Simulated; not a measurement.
**Single-point calculation of Al2O3**

Al2O3 (C2/c, 10 atoms in the cell), computed with DFT LDA, scalar-relativistic, plane waves, PAW, PAW set soft_1, no spin polarisation.

The structure derives from an entry of the Crystallography Open Database. Figures and captions count atoms from 1; the log counts them from 0 in places.

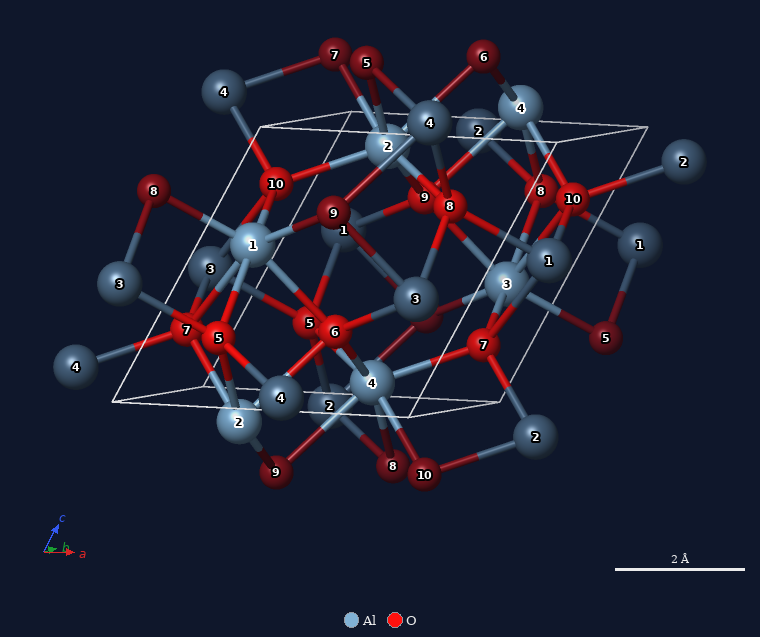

The input geometry (ball-and-stick view of the reduced cell, seen at an oblique angle; neighbours outside the cell are drawn fainter; atoms are numbered from 1 in the order of the input).

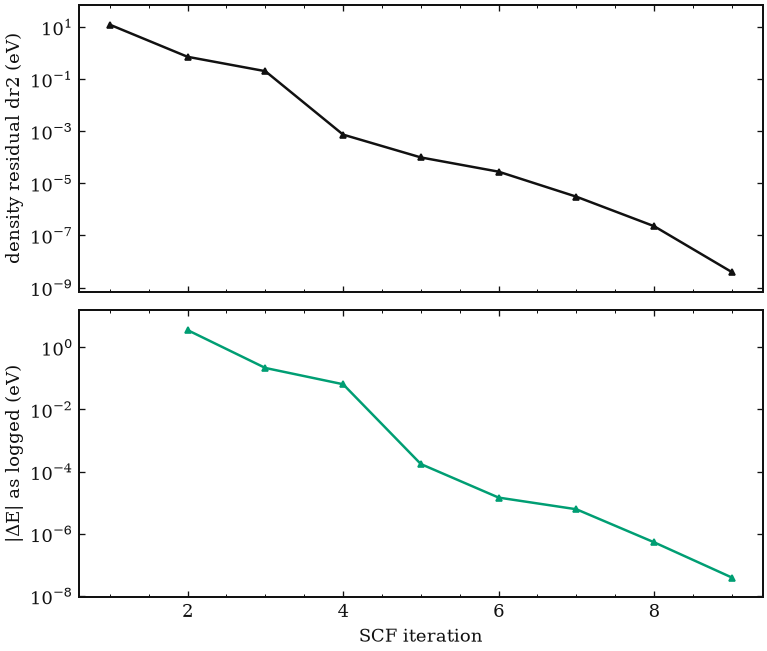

Convergence of the self-consistent field: density residual dr2 and size of the energy change against the SCF iteration. The residual falls at every step.

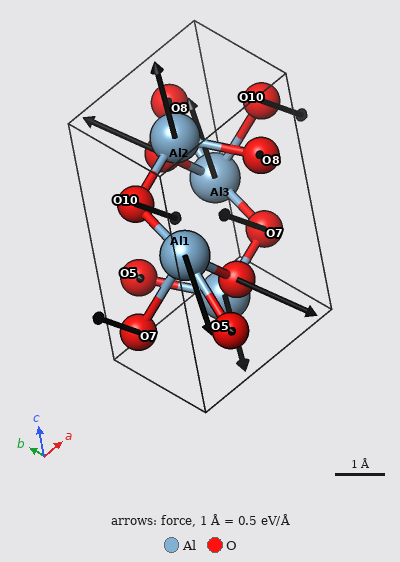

Forces on the atoms as black arrows (ball-and-stick view of the reduced cell, seen slightly off an axis; atoms are numbered from 1 in the order of the input). The largest act on O6, O7, O9, O10 (0.92 eV/Å); all 4 Al atoms (0.92 eV/Å). The geometry is not a stationary point of this energy.

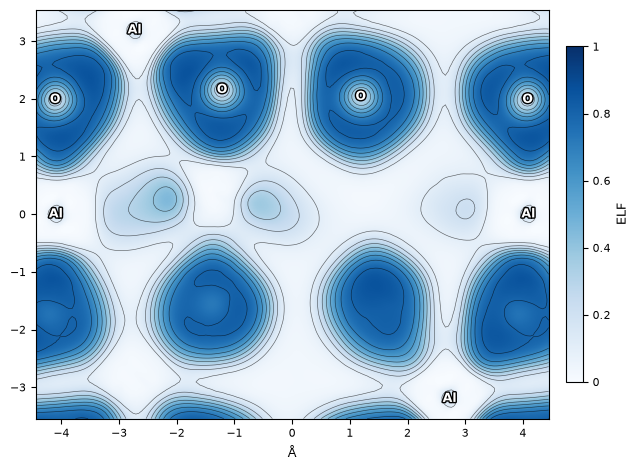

Electron localisation function on the (011) plane of the conventional cell. The section cuts through Al and O sites. Al–O (1.83 Å): the ELF is about 0.85 at the midpoint. Al–O (1.98 Å): the ELF is about 0.75 at the midpoint. In a PAW calculation such maps are meaningful between the atoms, not at the nuclei.

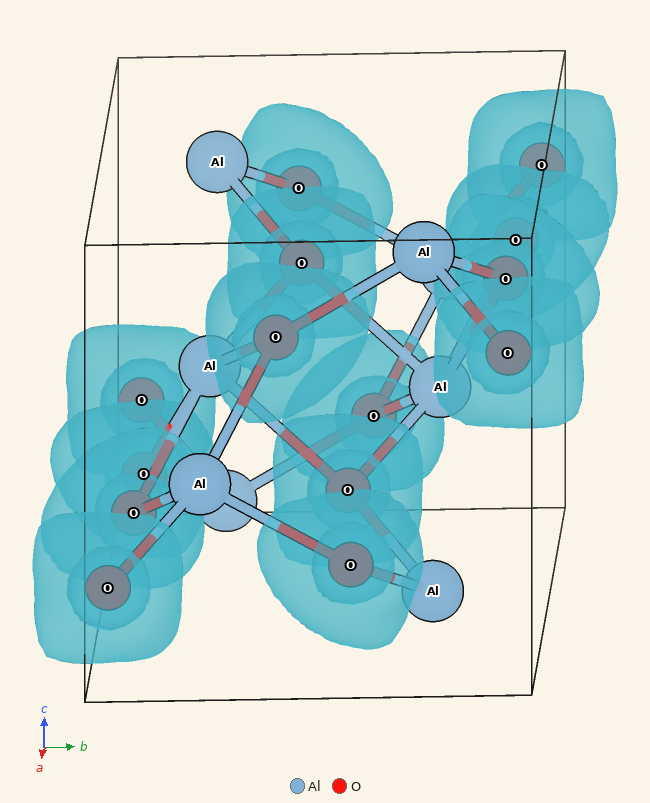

Isosurface of the ELF at 0.75 (cyan), seen at an oblique angle. Core shells and regions of very low density are left out. Sticks mark near contacts. The outline is the cell set on symmetry axes. Values along the shortest contacts: Al–O (1.81 Å): the ELF is about 0.85 at the midpoint. Al–O (1.92 Å): the ELF is about 0.80 at the midpoint.

The input that produced these results follows, with the program's output.

Input file
```yaml
crystal:
  lattice:
    - [2.3644468718, 1.3651140379, 4.2965541833]
    - [-2.3644468718, 1.3651140379, 4.2965541833]
    - [0.0, -2.7302280758, 4.2965541833]
  atoms:
    - { symbol: Al, position: [0.8586082169, 0.8575665069, 0.8546680812] }
    - { symbol: Al, position: [0.6424438019, 0.6413842214, 0.6453291716] }
    - { symbol: Al, position: [0.1413917831, 0.1424334931, 0.1453319188] }
    - { symbol: Al, position: [0.3575561981, 0.3586157786, 0.3546708284] }
    - { symbol: O, position: [0.0520778567, 0.4478344238, 0.750032798] }
    - { symbol: O, position: [0.7374402657, 0.0701014526, 0.4634899792] }
    - { symbol: O, position: [0.4299393071, 0.7625269363, 0.0365569806] }
    - { symbol: O, position: [0.9479221433, 0.5521655762, 0.249967202] }
    - { symbol: O, position: [0.2625597343, 0.9298985474, 0.5365100208] }
    - { symbol: O, position: [0.5700606929, 0.2374730637, 0.9634430194] }
basis:
  ecutwfc: 520.0
kpoints:
  mp_grid: { grid: [6, 6, 6] }
hamiltonian:
  xc: lda
  pseudopotentials: { kind: paw, paw: { folder: soft_1 } }
scf:
  occupations: { method: gaussian, width: 0.05 }
output:
  forces: true
  stress: true
  eigenvalues: true
  write_density: true
  write_potential: true
  elf: true
  volumetric_format: npy
```

Run as:
```bash
dft run input.yaml --threads 4 --pin off --max-ram 8192MiB --backend cpu --events-out ev --progress --plain --runs-dir out
```

Log
```
Warning: [file] the record states the generating functional pbe (its physics header spells it `PBE`), which answers neither for hamiltonian.xc's functional nor for the lda family's — results may be inconsistent (PPs are generated against a specific XC)
Warning: [file] the record states the generating functional pbe (its physics header spells it `PBE`), which answers neither for hamiltonian.xc's functional nor for the lda family's — results may be inconsistent (PPs are generated against a specific XC)
Engine: dft, aarch64-unknown-linux-gnu
Pseudopotentials: kind: paw
Pseudopotential: Al, paw, valence charge 3, recommended cutoff 420 eV (normal), [file]
Pseudopotential: O, paw, valence charge 6, recommended cutoff 420 eV (normal), [file]
Functional definition: SPW92
  exchange = slater_x
  correlation = pw_c
Crystal: 10 atoms, lattice volume = 83.209 Å³
Basis set: ecut = 520 eV, 2259 PW (Γ)
Bands: 34, of which v1, the nominal top of the filled ones, is band 24 counted from 1 (23 counted from 0)
Symmetry: 2 space group operations
Space group: P-1 (ITA 2), of the structure as read, at distance tolerance 4.4e-5 Å
k-points: 112 of 216
Non-local potential: Al, projectors of the file, l = 0: 2, l = 1: 2, l = 2: 1
Non-local potential: O, projectors of the file, l = 0: 2, l = 1: 2, l = 2: 1
PAW form: soft (Blöchl's): semilocal exchange-correlation on the pseudo side does not see the compensation charge
PAW frozen core: Al, regenerated for the run's functional, and the local potential with it (the file was generated under x = pbe(κ = 0.804, μ = 0.2195149727645171), c = pbe(β = 0.06672455060314922))
PAW frozen core: O, regenerated for the run's functional, and the local potential with it (the file was generated under x = pbe(κ = 0.804, μ = 0.2195149727645171), c = pbe(β = 0.06672455060314922))
PAW one-centre angular grid: Al, 110 points (default); XC on 64 Gauss nodes
PAW one-centre angular grid: O, 110 points (default); XC on 64 Gauss nodes
Initial density: superposition of atomic densities (chi_scale 0.1, normalization cell, long waves kept (reshape's long-wave potential 0.00 eV rms))
Initial wavefunctions: pseudopotential atomic-orbital guess
Functional: x = slater, c = lda
SCF iter   1: F=—  HF=-5403.392801 eV  |F-HF|=—  |Δ(HF+E_count)|=         —  Δρ=1.25e-1  dr2=1.21e1  ethr=3.10e-3  ⟨swp⟩=7.3  Hψ=19295  notcnv=0  defer=37
preconditioner: auto → Resta (q_TF=auto, 2.489 Å⁻¹)  ε∞=3.4  [insulator: Δε(μ)=7.157 eV  Ē_g=18.365 eV  σ=0.050 eV  W_gap=1.00  n_scr=20 (ndim 8)  ℏωp=28.2 eV  f_vac=0.000  D(μ)=0.00/eV (n_scr^D=0)  ε∞_Penn≈3.4]
SCF iter   2: F=—  HF=-5399.846668 eV  |F-HF|=—  |Δ(HF+E_count)|=    3.55e0  Δρ=4.19e-2  dr2=7.09e-1  ethr=3.10e-3  ⟨swp⟩=3.0  Hψ=8640  notcnv=0  defer=398
SCF iter   3: F=—  HF=-5399.631513 eV  |F-HF|=—  |Δ(HF+E_count)|=   2.15e-1  Δρ=2.06e-2  dr2=1.99e-1  ethr=1.48e-3  ⟨swp⟩=1.9  Hψ=3745  notcnv=0  defer=398
SCF iter   4: F=—  HF=-5399.567171 eV  |F-HF|=—  |Δ(HF+E_count)|=   6.43e-2  Δρ=1.31e-3  dr2=7.34e-4  ethr=4.14e-4  ⟨swp⟩=2.4  Hψ=4827  notcnv=0  defer=398
SCF iter   5: F=—  HF=-5399.567345 eV  |F-HF|=—  |Δ(HF+E_count)|=   1.74e-4  Δρ=3.90e-4  dr2=9.78e-5  ethr=1.53e-6  ⟨swp⟩=2.0  Hψ=5693  notcnv=0  defer=398
SCF iter   6: F=—  HF=-5399.567331 eV  |F-HF|=—  |Δ(HF+E_count)|=   1.45e-5  Δρ=2.13e-4  dr2=2.78e-5  ethr=2.04e-7  ⟨swp⟩=2.0  Hψ=6183  notcnv=0  defer=398
SCF iter   7: F=—  HF=-5399.567325 eV  |F-HF|=—  |Δ(HF+E_count)|=   6.11e-6  Δρ=6.77e-5  dr2=3.05e-6  ethr=5.80e-8  ⟨swp⟩=2.8  Hψ=5499  notcnv=0  defer=398
SCF iter   8: F=—  HF=-5399.567324 eV  |F-HF|=—  |Δ(HF+E_count)|=   5.28e-7  Δρ=1.88e-5  dr2=2.25e-7  ethr=6.34e-9  ⟨swp⟩=2.8  Hψ=5488  notcnv=0  defer=398
SCF iter   9: F=-5399.567324 eV  HF=-5399.567324 eV  |F-HF|=2.14e-9  |Δ(HF+E_count)|=   3.88e-8  Δρ=2.53e-6  dr2=3.90e-9  ethr=2.08e-10  ⟨swp⟩=16.3  Hψ=26725  notcnv=0
SCF 1 converged in 9 iterations: F = -5399.567324 eV  dr2 = 3.90e-9
  greatest PAW one-centre occupation: 0.854 electrons in one spin orbital (limit 2), on the O atom at site 9 (counted from 0), in its partial waves of l = 0
SCF converged after 9 iterations
Free energy (F): -5399.567324 eV
Harris-Foulkes:  -5399.567324 eV  (|F-HF|=2.14e-9)
Internal energy: -5399.567324 eV  (E = F + TS)
E sigma→0 (E₀):  -5399.567324 eV
Fermi energy:    10.904573 eV
--- Per-component energies (eV) ---
  E_band       = 63.892694
  E_kinetic    = 1137.285797
  E_local      = -1942.464839  (includes V_loc(G=0)·N_el)
  E_nonlocal   = 368.311419
  E_hartree    = 733.243750
  E_xc         = -584.295793
  E_vxc        = -677.144892  (∫ρ·V_xc dr)
  E_paw        = -2696.990208  (= ΣΔE_a)
  E_vpaw       = -288.582610  (= ΣTr[D̂ρ^β])
  E_aug_tail   = 0.001312  (compensation charges beyond the density's cutoff)
  E_ewald      = -2415.463157
  E_core_change = 0.804395  (= ΣΔE_core)
  E_smearing   = -0.000000  (= −TS)
  E_closure    = -0.000000  (closes the sum)
  Σ components = -5399.567324   (vs F -5399.567324, Δ=0.00e0)
--- Forces (eV/Å), atoms counted from 1 ---
  atom   1  Al     0.08449870    -0.00593963    -0.91637732
  atom   2  Al     0.08412639     0.00562509     0.91631920
  atom   3  Al    -0.08449870     0.00593963     0.91637732
  atom   4  Al    -0.08412639    -0.00562509    -0.91631920
  atom   5  O      0.09063065     0.00188381     0.00180273
  atom   6  O      0.45094339     0.57873405    -0.56108070
  atom   7  O      0.45002789    -0.57666662     0.55930085
  atom   8  O     -0.09063065    -0.00188381    -0.00180273
  atom   9  O     -0.45094339    -0.57873405     0.56108070
  atom  10  O     -0.45002789     0.57666662    -0.55930085
  max |Σ_I F_I| component: 5.55e-17 eV/Å
--- Stress (GPa, compression-positive) ---
        0.789525       0.001764       0.000581
        0.001764       5.009153       1.036864
        0.000581       1.036864      -2.122159
  P = ⅓ Tr σ = 1.2255 GPa (12.255 kbar)
--- Band table (eV; the first three rows and the last of 112) ---
  k-point 0: bands = ["-11.4766", "-8.9645", "-8.7330", "-8.5939", "-8.3507", "-8.3314", "0.6667", "1.6920", "1.9768", "1.9795", "2.9751", "3.1713", "3.3287", "4.0718", "4.7204", "6.1779", "6.2219", "6.3344", "6.6841", "6.8773", "7.3171", "7.5095", "7.5439", "7.8947", "13.9144", "16.8037", "18.0980", "18.6504", "19.1820", "19.5603", "19.6245", "19.8341", "19.8813", "21.4605"]
  k-point 1: bands = ["-11.3246", "-9.0584", "-8.7613", "-8.6804", "-8.4267", "-8.3364", "0.8035", "1.4329", "1.8070", "2.6009", "2.6433", "2.9880", "4.2267", "4.5839", "4.9764", "5.7534", "6.1009", "6.3666", "6.3778", "6.8522", "6.9252", "7.2500", "7.5401", "7.7815", "14.5225", "17.3006", "17.8473", "18.3436", "18.9478", "18.9587", "19.8565", "20.1985", "20.2990", "20.7646"]
  k-point 2: bands = ["-10.8910", "-9.5517", "-8.7857", "-8.6495", "-8.5908", "-8.3923", "0.9902", "1.4338", "1.6874", "2.4677", "3.2888", "3.7015", "4.5049", "5.1577", "5.3026", "5.6485", "5.7194", "5.7493", "6.2070", "6.3437", "6.8142", "6.9551", "7.4627", "7.6047", "15.7803", "17.4541", "17.5109", "18.2735", "18.4810", "18.9949", "19.6269", "19.7617", "20.2619", "20.9315"]
  k-point 111: bands = ["-10.4212", "-10.4212", "-8.5833", "-8.5832", "-8.4573", "-8.4572", "1.9524", "1.9524", "2.9340", "2.9342", "3.1955", "3.1959", "3.6544", "3.6546", "5.2683", "5.2683", "5.4910", "5.4911", "5.8359", "5.8360", "7.2291", "7.2292", "7.3625", "7.3626", "16.3018", "16.3018", "18.2680", "18.2682", "19.6798", "19.6810", "20.2586", "20.2607", "20.3821", "20.3841"]
```

Results in brief

- outcome: converged
- space group (tolerance 0.01 Å): C2/c (15)
- electrons treated: 48
- free energy: −5399.5673 eV
- Fermi energy: 10.905 eV
- gap on the k-point mesh: 6.02 eV
- pressure: 1.23 GPa
- largest force (length of the vector): 0.924 eV/Å
- hardware: 4 threads of Arm Neoverse V1, 24 GiB of memory available, shared host
- wall time: 9.2 s (CPU time 36 s)
- peak memory: 0.6 GiB

Remarks

Warnings of the run: the PAW datasets were made with another functional.
